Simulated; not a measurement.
**Mg_i (4-fold void) in MgF2 (P4_2/mnm), charge +1**

Aim: the structure, spin and electronic states of Mg_i (4-fold void) in MgF2 (P4_2/mnm) with charge +1. The model is a cell of 72 host atoms with 1 Mg put in.

Program: an electronic-structure code. Level of theory: plane-wave PAW DFT, PBEsol; relaxation and single points of a defect supercell at fixed charge in a uniform background. Results are calculated unless marked as measured.

### Step 1. The starting structure

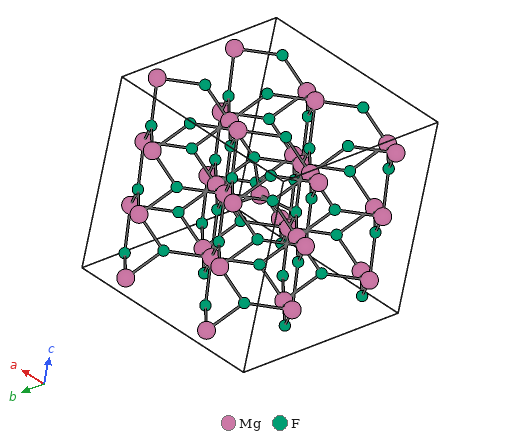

The cell as given, from a free direction (magnesium pink, fluorine teal). Some periodic images of atoms are drawn too.

The cell holds 73 atoms: 25 Mg and 48 F. Its edges and angles: a = 9.279 Å, b = 9.279 Å, c = 9.191 Å, α = 90.0°, β = 90.0°, γ = 90.0°. It derives from MgF2 (space group P4_2/mnm). Nearest the centre at fractional (0.000, 0.250, 0.250): Mg73 at 0.00 Å, F6 at 1.84 Å, F45 at 1.84 Å, F40 at 1.84 Å, F11 at 1.84 Å, Mg26 at 2.44 Å, Mg8 at 2.44 Å, Mg37 at 2.44 Å. The cell carries charge +1.

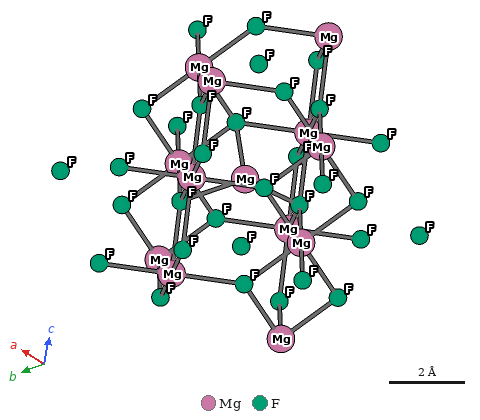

The atoms within 5 Å of the centre. Bonds to atoms that aren't drawn are left out.

As a file:

```xyz
73
Lattice="9.2787 0.0000 0.0000 0.0000 9.2787 0.0000 0.0000 0.0000 9.1909" Properties=species:S:1:pos:R:3 pbc="T T T"
Mg    2.3197    2.3197    1.5318
Mg    0.0000    0.0000    0.0000
F     3.2315    3.2315    0.0000
F     3.7276    0.9118    1.5318
F     1.4079    1.4079    0.0000
F     0.9118    3.7276    1.5318
Mg    2.3197    2.3197    4.5955
Mg    0.0000    0.0000    3.0636
F     3.2315    3.2315    3.0636
F     3.7276    0.9118    4.5955
F     1.4079    1.4079    3.0636
F     0.9118    3.7276    4.5955
Mg    2.3197    2.3197    7.6591
Mg    0.0000    0.0000    6.1273
F     3.2315    3.2315    6.1273
F     3.7276    0.9118    7.6591
F     1.4079    1.4079    6.1273
F     0.9118    3.7276    7.6591
Mg    2.3197    6.9591    1.5318
Mg    0.0000    4.6394    0.0000
F     3.2315    7.8709    0.0000
F     3.7276    5.5512    1.5318
F     1.4079    6.0472    0.0000
F     0.9118    8.3669    1.5318
Mg    2.3197    6.9591    4.5955
Mg    0.0000    4.6394    3.0636
F     3.2315    7.8709    3.0636
F     3.7276    5.5512    4.5955
F     1.4079    6.0472    3.0636
F     0.9118    8.3669    4.5955
Mg    2.3197    6.9591    7.6591
Mg    0.0000    4.6394    6.1273
F     3.2315    7.8709    6.1273
F     3.7276    5.5512    7.6591
F     1.4079    6.0472    6.1273
F     0.9118    8.3669    7.6591
Mg    6.9591    2.3197    1.5318
Mg    4.6394    0.0000    0.0000
F     7.8709    3.2315    0.0000
F     8.3669    0.9118    1.5318
F     6.0472    1.4079    0.0000
F     5.5512    3.7276    1.5318
Mg    6.9591    2.3197    4.5955
Mg    4.6394    0.0000    3.0636
F     7.8709    3.2315    3.0636
F     8.3669    0.9118    4.5955
F     6.0472    1.4079    3.0636
F     5.5512    3.7276    4.5955
Mg    6.9591    2.3197    7.6591
Mg    4.6394    0.0000    6.1273
F     7.8709    3.2315    6.1273
F     8.3669    0.9118    7.6591
F     6.0472    1.4079    6.1273
F     5.5512    3.7276    7.6591
Mg    6.9591    6.9591    1.5318
Mg    4.6394    4.6394    0.0000
F     7.8709    7.8709    0.0000
F     8.3669    5.5512    1.5318
F     6.0472    6.0472    0.0000
F     5.5512    8.3669    1.5318
Mg    6.9591    6.9591    4.5955
Mg    4.6394    4.6394    3.0636
F     7.8709    7.8709    3.0636
F     8.3669    5.5512    4.5955
F     6.0472    6.0472    3.0636
F     5.5512    8.3669    4.5955
Mg    6.9591    6.9591    7.6591
Mg    4.6394    4.6394    6.1273
F     7.8709    7.8709    6.1273
F     8.3669    5.5512    7.6591
F     6.0472    6.0472    6.1273
F     5.5512    8.3669    7.6591
Mg    0.0000    2.3197    2.2977
```

Screening for the image-charge correction: ε∞ = (2.03, 2.03, 2.06), ε0 = (5.73, 5.73, 4.84), from a response run on this crystal (DFPT, PBEsol) at that run's own cell.

The cell's shortest repeat is 9.2 Å.

The run is spin-polarised, with the moment locked to 1 μB.

### Step 2. Relaxation, PBEsol

Random displacements of about 0.05 Å break the site symmetry at the start, so that the relaxation can reach a distorted minimum if there is one. Forces are taken at one point at (¼, ¼, ¼). The cell holds 1 electron fewer than the neutral one, with a uniform background that keeps it neutral on the whole. The electron count is odd, so at least one spin is unpaired; this run locks the moment at 1 μB.

Contents of qp1_M1.relax/input.yaml:

```yaml
crystal:
  lattice:
    - [4.63936861, 0.0, 0.0]
    - [0.0, 4.63936861, 0.0]
    - [0.0, 0.0, 3.06364118]
  atoms:
    - { symbol: Mg, position: [0.5, 0.5, 0.5] }
    - { symbol: Mg, position: [0.0, 0.0, 0.0] }
    - { symbol: F, position: [0.69653738, 0.69653738, 0.0] }
    - { symbol: F, position: [0.80346262, 0.19653738, 0.5] }
    - { symbol: F, position: [0.30346262, 0.30346262, 0.0] }
    - { symbol: F, position: [0.19653738, 0.80346262, 0.5] }
  supercell: [2, 2, 3]
  defects: [{ interstitial: { symbol: Mg, position: [0.0, 0.25, 0.25] } }]
total_charge: 1
basis:
  ecutwfc: 420
  xc_grid: 2
hamiltonian:
  xc: pbesol
  pseudopotentials: { kind: paw, paw: { folder: soft_1 }, xc_functional: pbe }
kpoints:
  mp_grid: { grid: [1, 1, 1], shift: [0.25, 0.25, 0.25] }
magnetization:
  spin_polarized: true
  initial_magnetization: 1
  spin_locking: { lock_magnetization: hard }
scf:
  occupations: { method: fixed }
  max_iter: 60
output:
  forces: true
  charged_corrections: { epsilon: [2.03, 2.03, 2.06], static_epsilon: [5.73, 5.73, 4.84] }
relax:
  f_tol: 0.02
  max_steps: 80
  random_displacement: { amplitude: 0.05, seed: 7789 }
checkpoint:
  write: "../qp1_M1.relax.run"
  compress: false
  write_wavefunctions: true
  write_every: 100000
```

Run with:

```bash
dft run input.yaml --threads 8 --pin off --max-ram 15073MiB --backend cpu --events-out ev --progress --plain --runs-dir out
```

Numbers of over 12 decimals in the logs are rounded to 6 here.

The log of the run:

```text
[... repeated set-up lines and file paths are left out, and long positions are rounded to six places ...]
Engine: dft, aarch64-unknown-linux-gnu
Pseudopotentials: kind: paw
Pseudopotential: Mg, paw, valence charge 10, recommended cutoff 420 eV (normal), soft_1/Mg.paw
Pseudopotential: F, paw, valence charge 7, recommended cutoff 420 eV (normal), soft_1/F.paw
Functional definition: PBEsol
  exchange = pbesol_x
  correlation = pbesol_c
Crystal: 73 atoms, lattice volume = 791.292 Å³
Basis set: ecut = 420 eV, 15483 PW (Γ), exchange–correlation on 128×128×128 points (8 copies of the dense FFT grid, shifted against one another)
Bands: 366, of which v1, the nominal top of the filled ones, is band 293 counted from 1 (292 counted from 0)
Symmetry: 1 space group operations
k-points: 1
Non-local potential: Mg, projectors of the file, l = 0: 3, l = 1: 2, l = 2: 1
Non-local potential: F, projectors of the file, l = 0: 2, l = 1: 2, l = 2: 1
PAW form: soft (Blöchl's): semilocal exchange-correlation on the pseudo side does not see the compensation charge
PAW frozen core: Mg, regenerated for the run's functional, and the local potential with it (the file was generated under x = pbe(κ = 0.804, μ = 0.219515), c = pbe(β = 0.066725))
PAW frozen core: F, regenerated for the run's functional, and the local potential with it (the file was generated under x = pbe(κ = 0.804, μ = 0.219515), c = pbe(β = 0.066725))
PAW one-centre angular grid: Mg, 110 points (default); XC on 64 Gauss nodes
PAW one-centre angular grid: F, 110 points (default); XC on 64 Gauss nodes
Initial density: superposition of atomic densities (chi_scale 0.1, normalization cell, long waves kept (reshape's long-wave potential 0.66 eV rms))
Starting moments: Σ|m| = 1 μB on 73 of 73 sites
Initial wavefunctions: pseudopotential atomic-orbital guess
Functional: x = pbesol(κ = 0.804, μ = 0.123457), c = pbesol(β = 0.046)
SCF iter   1: F=—  HF=-86372.190657 eV  |F-HF|=—  |Δ(HF+E_count)|=         —  Δρ=6.13e-2 (↑5.98e-2 ↓6.13e-2)  dr2=8.24e1  dr2_m=1.01e-1  M=1.000 μB ∫|m|=1.030 μB  β_m=0.30  ethr=3.10e-3  ⟨swp⟩=5.0  Hψ=2560  notcnv=0  defer=140
preconditioner: auto → Resta (q_TF=auto, 2.594 Å⁻¹)  ε∞=3.1  [insulator: Δε(μ)=2.119 eV  Ē_g=17.868 eV  n_scr=250 (ndim 8)  ℏωp=25.6 eV  f_vac=0.004  ε∞_Penn≈3.1]
spin=Collinear: Resta preconditioning applied to the charge; magnetization (m = ρ↑ − ρ↓) channel mixes plain (no charge-response kernel on spin).
SCF iter   2: F=—  HF=-86353.149154 eV  |F-HF|=—  |Δ(HF+E_count)|=    1.90e1  Δρ=3.62e-2 (↑3.50e-2 ↓3.62e-2)  dr2=3.28e1  dr2_m=4.30e-2  M=1.000 μB ∫|m|=1.021 μB  β_m=0.50  ethr=3.10e-3  ⟨swp⟩=3.0  Hψ=1330  notcnv=0  defer=142
SCF iter   3: F=—  HF=-86343.831874 eV  |F-HF|=—  |Δ(HF+E_count)|=    9.32e0  Δρ=1.03e-2 (↑9.92e-3 ↓1.03e-2)  dr2=3.89e0  dr2_m=1.76e-3  M=1.000 μB ∫|m|=1.028 μB  β_m=0.62  ethr=3.10e-3  ⟨swp⟩=3.0  Hψ=1655  notcnv=0  defer=140
SCF iter   4: F=—  HF=-86342.930067 eV  |F-HF|=—  |Δ(HF+E_count)|=   9.02e-1  Δρ=2.55e-3 (↑2.47e-3 ↓2.55e-3)  dr2=2.12e-1  dr2_m=9.55e-4  M=1.000 μB ∫|m|=1.037 μB  β_m=0.72  ethr=6.65e-4  ⟨swp⟩=2.5  Hψ=1080  notcnv=0  defer=143
SCF iter   5: F=—  HF=-86342.927815 eV  |F-HF|=—  |Δ(HF+E_count)|=   2.25e-3  Δρ=8.19e-4 (↑8.19e-4 ↓8.14e-4)  dr2=1.62e-2  dr2_m=5.01e-5  M=1.000 μB ∫|m|=1.037 μB  β_m=0.84  ethr=3.62e-5  ⟨swp⟩=2.0  Hψ=1187  notcnv=0  defer=143
SCF iter   6: F=—  HF=-86342.938666 eV  |F-HF|=—  |Δ(HF+E_count)|=   1.09e-2  Δρ=6.31e-4 (↑6.29e-4 ↓6.31e-4)  dr2=6.98e-3  dr2_m=1.75e-6  M=1.000 μB ∫|m|=1.037 μB  β_m=0.73  ethr=2.78e-6  ⟨swp⟩=2.0  Hψ=1161  notcnv=0  defer=143
SCF iter   7: F=—  HF=-86342.940060 eV  |F-HF|=—  |Δ(HF+E_count)|=   1.39e-3  Δρ=9.32e-5 (↑9.32e-5 ↓8.93e-5)  dr2=1.94e-4  dr2_m=2.40e-6  M=1.000 μB ∫|m|=1.038 μB  β_m=0.81  ethr=1.19e-6  ⟨swp⟩=2.0  Hψ=1121  notcnv=0  defer=143
SCF iter   8: F=—  HF=-86342.940229 eV  |F-HF|=—  |Δ(HF+E_count)|=   1.69e-4  Δρ=3.49e-5 (↑3.48e-5 ↓3.49e-5)  dr2=2.79e-5  dr2_m=1.07e-7  M=1.000 μB ∫|m|=1.037 μB  β_m=0.81  ethr=3.32e-8  ⟨swp⟩=2.0  Hψ=1159  notcnv=0  defer=143
SCF iter   9: F=-86342.940261 eV  HF=-86342.940262 eV  |F-HF|=4.74e-7  |Δ(HF+E_count)|=   3.22e-5  Δρ=1.22e-5 (↑1.20e-5 ↓1.22e-5)  dr2=2.29e-6  dr2_m=1.87e-8  M=1.000 μB ∫|m|=1.037 μB  ethr=1.71e-9  ⟨swp⟩=3.5  Hψ=1911  notcnv=0
SCF 1 converged in 9 iterations: F = -86342.940261 eV  dr2 = 2.29e-6
  greatest PAW one-centre occupation: 1.000 electrons in one spin orbital (limit 2), on the Mg atom at site 72 (counted from 0), in its partial waves of l = 1
relax step   1: F+E_penalty+E_count = -86342.94026105 eV  Δ(F+E_penalty+E_count) = +0.000e0 eV  max|allowed force component| = 4.406e0 eV/Å  Δτ_max = 0.0000 Å  (9 SCF iters, dr2 threshold 1.00e-5 eV, accepted)
[... the SCF cycles and remarks between the steps are left out from here to the last step ...]
relax step   2: F+E_penalty+E_count = -86344.83026729 eV  Δ(F+E_penalty+E_count) = -1.890e0 eV  max|allowed force component| = 2.958e0 eV/Å  Δτ_max = 0.1018 Å  (6 SCF iters, dr2 threshold 1.00e-4 eV, accepted)
relax step   3: F+E_penalty+E_count = -86346.50579199 eV  Δ(F+E_penalty+E_count) = -1.676e0 eV  max|allowed force component| = 9.873e-1 eV/Å  Δτ_max = 0.2000 Å  (6 SCF iters, dr2 threshold 1.00e-4 eV, accepted)
relax step   4: F+E_penalty+E_count = -86346.82131065 eV  Δ(F+E_penalty+E_count) = -3.155e-1 eV  max|allowed force component| = 7.527e-1 eV/Å  Δτ_max = 0.2000 Å  (6 SCF iters, dr2 threshold 1.00e-4 eV, accepted)
relax step   5: F+E_penalty+E_count = -86347.01067059 eV  Δ(F+E_penalty+E_count) = -1.894e-1 eV  max|allowed force component| = 4.824e-1 eV/Å  Δτ_max = 0.2000 Å  (6 SCF iters, dr2 threshold 6.31e-5 eV, accepted)
relax step   6: F+E_penalty+E_count = -86347.08335813 eV  Δ(F+E_penalty+E_count) = -7.269e-2 eV  max|allowed force component| = 2.310e-2 eV/Å  Δτ_max = 0.1800 Å  (6 SCF iters, dr2 threshold 9.56e-5 eV, accepted)
relax step   7: F+E_penalty+E_count = -86347.08335863 eV  Δ(F+E_penalty+E_count) = -5.000e-7 eV  max|allowed force component| = 2.101e-2 eV/Å  Δτ_max = 0.0000 Å  (4 SCF iters, accepted)
SCF iter   1: F=—  HF=-86347.083893 eV  |F-HF|=—  |Δ(HF+E_count)|=         —  Δρ=7.92e-4 (↑7.68e-4 ↓7.92e-4)  dr2=8.25e-3  dr2_m=7.74e-6  M=1.000 μB ∫|m|=1.024 μB  β_m=0.30  ethr=2.15e-5  ⟨swp⟩=5.0  Hψ=1544  notcnv=0  defer=143
SCF iter   2: F=—  HF=-86347.083113 eV  |F-HF|=—  |Δ(HF+E_count)|=   7.80e-4  Δρ=5.67e-4 (↑5.48e-4 ↓5.67e-4)  dr2=4.31e-3  dr2_m=3.66e-6  M=1.000 μB ∫|m|=1.024 μB  β_m=0.65  ethr=1.41e-6  ⟨swp⟩=2.0  Hψ=788  notcnv=0  defer=143
SCF iter   3: F=—  HF=-86347.082385 eV  |F-HF|=—  |Δ(HF+E_count)|=   7.28e-4  Δρ=3.97e-5 (↑3.83e-5 ↓3.97e-5)  dr2=2.51e-5  dr2_m=5.44e-8  M=1.000 μB ∫|m|=1.024 μB  β_m=0.70  ethr=7.37e-7  ⟨swp⟩=2.0  Hψ=1184  notcnv=0  defer=143
SCF iter   4: F=—  HF=-86347.084238 eV  |F-HF|=—  |Δ(HF+E_count)|=   1.85e-3  Δρ=2.15e-5 (↑2.15e-5 ↓2.14e-5)  dr2=6.58e-6  dr2_m=8.10e-9  M=1.000 μB ∫|m|=1.024 μB  β_m=0.72  ethr=4.28e-9  ⟨swp⟩=2.0  Hψ=1155  notcnv=0  defer=137
SCF iter   5: F=—  HF=-86347.084239 eV  |F-HF|=—  |Δ(HF+E_count)|=   8.74e-7  Δρ=4.46e-6 (↑4.45e-6 ↓4.46e-6)  dr2=4.57e-7  dr2_m=3.17e-10  M=1.000 μB ∫|m|=1.024 μB  β_m=0.75  ethr=1.13e-9  ⟨swp⟩=2.0  Hψ=1126  notcnv=0  defer=137
SCF iter   6: F=-86347.084239 eV  HF=-86347.084239 eV  |F-HF|=1.87e-8  |Δ(HF+E_count)|=   9.91e-8  Δρ=1.12e-6 (↑1.07e-6 ↓1.12e-6)  dr2=3.52e-8  dr2_m=6.15e-11  M=1.000 μB ∫|m|=1.024 μB  ethr=1.71e-11  ⟨swp⟩=3.5  Hψ=1911  notcnv=0
SCF 8 converged in 6 iterations: F = -86347.084239 eV  dr2 = 3.52e-8
relax step   8: F+E_penalty+E_count = -86347.08423866 eV  Δ(F+E_penalty+E_count) = -8.800e-4 eV  max|allowed force component| = 5.837e-3 eV/Å  Δτ_max = 0.0207 Å  (6 SCF iters, accepted)
NSCF: frozen V_eff on 1 k-points
the band table was solved once a step of the walk had ended and its energy, with any forces and stress, was formed, with the checks that follow a solve (3035 applications of the Hamiltonian). They found nothing against the state; [...]
SCF converged after 6 iterations
Stability checked in part: among states of this total moment the steps that led to this state did not find it unstable. No probe was made; neither looks for a lower state of another moment (fixed_total_moment; see scf.lower_state_search)
Magnetization: 1.0000 μB (293.0000 up, 292.0000 down)
Absolute magnetization: 1.0256 μB (∫|ρ↑−ρ↓|, with the PAW one-centre terms)
Spin contamination: 0.0002 ħ² per cell (⟨S²⟩ above its minimum at these occupations)
Per-site moments (μB) at R_I (Å): [(0.00504644, 0.794882), (0.00416162, 0.819100), (0.00205163, 0.796775), [... 70 left out ...]
Free energy (F): -86347.084239 eV
Harris-Foulkes:  -86347.084239 eV  (|F-HF|=1.87e-8)
Internal energy: -86347.084239 eV  (E = F + TS)
E sigma→0 (E₀):  -86347.084239 eV
Fermi energy:    9.609205 (↑ 9.609205, ↓ 2.422840) eV
--- Per-component energies (eV) ---
  E_band       = -10116.605018
  E_kinetic    = 11322.736959
  E_local      = -67644.674249  (includes V_loc(G=0)·N_el)
  E_nonlocal   = 9081.036724
  E_hartree    = 23635.369425
  E_xc         = -4331.986962
  E_vxc        = -5595.893061  (∫ρ·V_xc dr)
  E_paw        = -16762.117743  (= ΣΔE_a)
  E_vpaw       = -4550.586756  (= ΣTr[D̂ρ^β])
  E_aug_tail   = 0.027834  (compensation charges beyond the density's cutoff)
  E_ewald      = -41650.985031
  E_core_change = 3.508806  (= ΣΔE_core)
  E_smearing   = -0.000000  (= −TS)
  E_closure    = 0.000000  (closes the sum)
  E_deformation_potential = 13.139090  (in the stress; not in F)
  Σ components = -86347.084239   (vs F -86347.084239, Δ=0.00e0)
--- Forces (eV/Å), atoms counted from 1 ---
  atom   1  Mg     0.00393200    -0.00053422    -0.00016321
  atom   2  Mg     0.00107317    -0.00034004     0.00047570
  [... 3 atoms left out ...]
  atom   6  F      0.00207431     0.00295853    -0.00434491
  [... 1 atom left out ...]
  atom   8  Mg    -0.00091009    -0.00188634     0.00494898
  [... 2 atoms left out ...]
  atom  11  F      0.00014584     0.00038079     0.00031494
  atom  12  F     -0.00117140    -0.00166982    -0.00575886
  [... 13 atoms left out ...]
  atom  26  Mg     0.00077396     0.00177221     0.00510380
  [... 10 atoms left out ...]
  atom  37  Mg    -0.00432956     0.00081883     0.00002950
  [... 2 atoms left out ...]
  atom  40  F     -0.00169335    -0.00266805    -0.00394905
  [... 4 atoms left out ...]
  atom  45  F     -0.00014844    -0.00019660    -0.00068837
  [... 27 atoms left out ...]
  atom  73  Mg    -0.00003896    -0.00091038     0.00582210
  max |Σ_I F_I| component: 1.14e-4 eV/Å
--- Charged-cell corrections in eV (Makov–Payne, q = +1.000 e, ε = [5.730, 5.730, 4.840]) ---
  F (periodic)     = -86347.084239  (uncorrected; the corrections below are reported, never added to it)
  E_corr1          = +0.406973  (monopole, q²α_M/2ε̄L, of the cell on which ε is isotropic)
  F Makov-Payne    = -86346.677266  (F + E_corr1; no measured alignment; for a localised charge, not one spread in a band: unchecked)
  no potential alignment in this run, which stands beside a crystal: run the host's input off dft write-host-input, and read the two finished runs by dft place-levels (neither reads a slab, a wire or a sheet, whose cell leaves a vacuum)
--- Band table (eV) ---
  k-point 0 ↑: bands = ["-68.7136", "-68.5358", "-68.5356", "-68.2116", [... 358 left out ...] "17.9699", "18.0104", "18.0469", "18.1183"]
  k-point 0 ↓: bands = ["-68.7037", "-68.5277", "-68.5276", "-68.2059", [... 358 left out ...] "18.0265", "18.0641", "18.1065", "18.1667"]
--- Relaxed structure (8 steps of the walk, 8 accepted, 0 SCFs on fresh bases) ---
  F+E_penalty+E_count = -86347.08423866 eV   max|allowed force component| = 5.837e-3 eV/Å
  atoms:
    - { symbol: Mg, position: [0.269710, 0.251505, 0.158516] }
    - { symbol: Mg, position: [0.002286, 0.003038, -0.004111] }
    [... 3 atoms left out ...]
    - { symbol: F, position: [0.084333, 0.387958, 0.185826] }
    [... 1 atom left out ...]
    - { symbol: Mg, position: [0.011881, -0.041105, 0.331475] }
    [... 2 atoms left out ...]
    - { symbol: F, position: [0.169218, 0.135724, 0.331687] }
    - { symbol: F, position: [0.084525, 0.388054, 0.477730] }
    [... 13 atoms left out ...]
    - { symbol: Mg, position: [-0.011498, 0.541678, 0.331375] }
    [... 10 atoms left out ...]
    - { symbol: Mg, position: [0.730660, 0.249089, 0.158548] }
    [... 2 atoms left out ...]
    - { symbol: F, position: [0.916035, 0.112608, 0.185857] }
    [... 4 atoms left out ...]
    - { symbol: F, position: [0.831150, 0.364838, 0.331701] }
    [... 27 atoms left out ...]
    - { symbol: Mg, position: [0.000188, 0.250290, 0.331854] }
```

Elapsed: 1.8 min, on 8 threads of Arm Neoverse V1, shared host; peak memory 3.3 GiB.

Step by step:

| step | energy less that of the first step (eV) | largest force component (eV/Å) |
| --- | --- | --- |
| 1 | 0.0000 | 4.4062 |
| 2 | -1.8900 | 2.9583 |
| 3 | -3.5655 | 0.9873 |
| 4 | -3.8811 | 0.7527 |
| 5 | -4.0704 | 0.4824 |
| 6 | -4.1431 | 0.0231 |
| 7 | -4.1431 | 0.0210 |
| 8 | -4.1440 | 0.0058 |

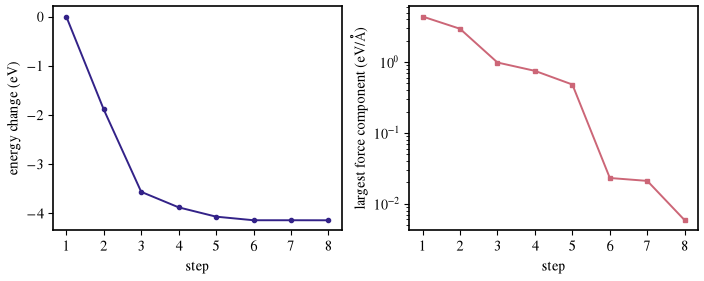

Energy and largest force along the relaxation.

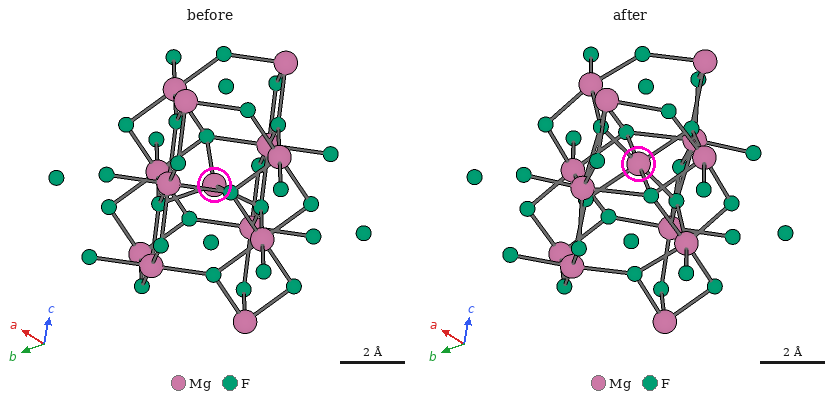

Before and after: the atoms that start within 5 Å of the centre. Mg73, which moves most, is ringed if it is among them. Bonds to atoms that aren't drawn are left out.

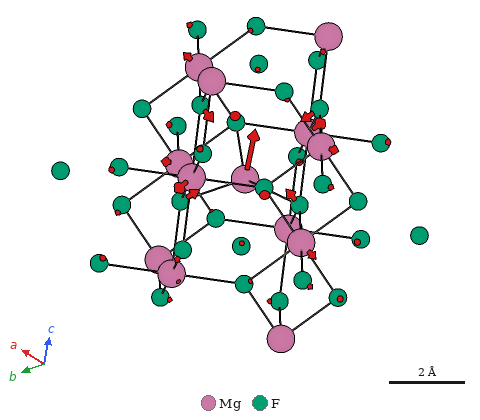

Displacements in the relaxation from the typed sites near the centre, exaggerated, the mean shift taken out; the longest in the cell stands for 0.76 Å. Bonds to atoms that aren't drawn are left out.

The atoms that moved most (Å, from the sites as typed, ahead of the random displacement, the mean shift of all atoms taken out):

| atom | dx | dy | dz | length |
| --- | --- | --- | --- | --- |
| Mg73 | 0.000 | 0.000 | 0.758 | 0.758 |
| Mg26 | -0.108 | 0.384 | -0.012 | 0.399 |
| Mg8 | 0.108 | -0.384 | -0.011 | 0.399 |
| F12 | -0.129 | -0.130 | -0.199 | 0.270 |
| F46 | 0.129 | 0.129 | -0.199 | 0.270 |
| F40 | 0.131 | 0.130 | 0.182 | 0.259 |
| F6 | -0.131 | -0.130 | 0.182 | 0.259 |
| F45 | -0.161 | 0.151 | -0.009 | 0.221 |

The largest force component ends at 0.0058 eV/Å, within the tolerance of 0.02 eV/Å. The energy fell by 4.14 eV, counted from the randomly displaced start.

Neighbours of Mg73 at the end:

| atom | distance (Å) |
| --- | --- |
| F45 | 1.895 |
| F11 | 1.895 |
| F40 | 2.011 |
| F6 | 2.011 |
| F12 | 2.011 |
| F46 | 2.011 |
| Mg26 | 2.706 |
| Mg8 | 2.706 |

(Part 1 of 2 ends here.)

[Logs are printed without paths, hosts, clocks, repeated set-up lines and the standing remarks that a program may print on its own settings, such as how far it seeks lower states.]

[Hosts, paths, dates, database ids (printed as entryN), source tags and the programs' standing remarks are cut or masked in the printed files.]

[A defect's name tells the site on which it was built; relaxed atoms can leave that site.]

[For some hosts the program warned that the k-mesh of the response run may be too coarse for force constants and the static dielectric constant; such warnings are not shown here.]
